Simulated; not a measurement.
# Electron bands of ZrO₂

ZrO₂, cubic, space group Fm3̄m (No. 225), with a = 5.064 Å. These bands were calculated with the r²SCAN functional (a plane-wave cutoff of 600 eV and 6 × 6 × 6 k-points). Dots are the computed points. Zero is the top of the valence band.

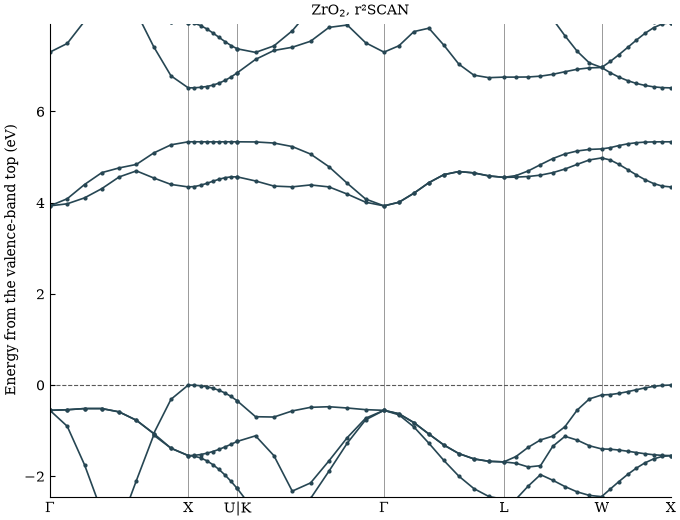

On the lines shown, the highest filled state is at X, the lowest empty one at Γ. The gap between them is 3.93 eV and indirect; the smallest vertical gap is 4.34 eV, at X. Pure ZrO₂ takes this form only at high temperature.

Measured cost: 1.9 s on 8 threads of Arm Neoverse V1, shared host (SCF, dense-mesh levels and bands, from a saved state, r2SCAN, ZrO2, 3 atoms, k-mesh 6×6×6, cutoff 600 eV, dense mesh 18×18×18). The earlier runs whose files it reads are not counted.
